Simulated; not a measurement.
# Spin-resolved density of states of NaGdS₂

NaGdS₂ in the trigonal space group R3̄m, a = 4.014 Å and c = 19.878 Å. Calculated with the LDA+U functional (a plane-wave cutoff of 420 eV and 8 × 8 × 8 k-points); the density of states was taken on 10 × 10 × 10 k-points. An effective U acts on Gd f (6 eV). Moments: Gd 7.0 μB, on a single atom of the cell; whether another order lies lower isn't shown here.

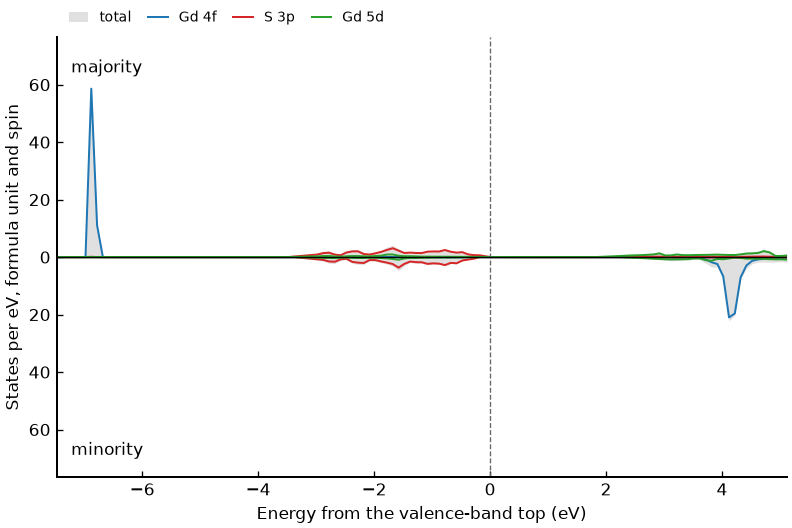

Filled majority states outnumber filled minority ones by 7.00 per formula unit: that is the net spin moment in μB. The gap is 1.8 eV wide, both spins counted.

The run (SCF, states at listed k-points, bands and DOS, LDA+U, spin-polarised, NaGdS2, 4 atoms, k-mesh 8×8×8, cutoff 420 eV, dense mesh 10×10×10) took 12 s on 4 threads of Intel Xeon Platinum 8488C (Sapphire Rapids), shared host.
